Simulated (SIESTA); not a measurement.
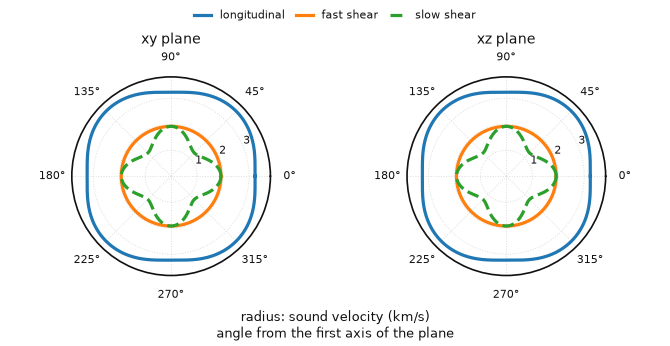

Figure. Sound velocities against the direction of travel in the xy and xz planes, from the elastic constants and the density for CdTe, space group F-43m (No. 216).

Along x the longitudinal wave runs at 3.23 km/s and the transverse ones at 1.92 and 1.92 km/s, the same along y and z; along x + y they run at 3.54, 1.92 and 1.26 km/s (density 6 g/cm³). Over all directions E runs from 27 to 58 GPa, a ratio of 2.1. E is 27 GPa along x, y and z alike, and 58 GPa along the body diagonal x + y + z. The Hill averages are K = 50 GPa and G = 16 GPa; K/G = 3.16.

Method: DFT in numerical atomic orbitals with pseudopotentials, no spin polarisation; elastic constants in Voigt order on the axes of the given cell (SIESTA 5.4.2). Level: LDA.

k mesh 5×5×5; occupations Fermi–Dirac; smearing width 0.05 eV; potentials PseudoDojo 0.4 standard NC; program settings basis DZP, mesh cutoff 800 Ry.

Structure:
```
CELL_PARAMETERS angstrom
0.00000 3.21399 3.21399
3.21399 0.00000 3.21399
3.21399 3.21399 0.00000
ATOMIC_POSITIONS crystal
Te 0.75000 0.75000 0.75000
Cd 0.00000 0.00000 0.00000
```

The LDA elastic-constant run behind this (2 atoms in its input) took 6 min of wall time on one thread of Arm Neoverse V2. The host was shared, so the time is rough.
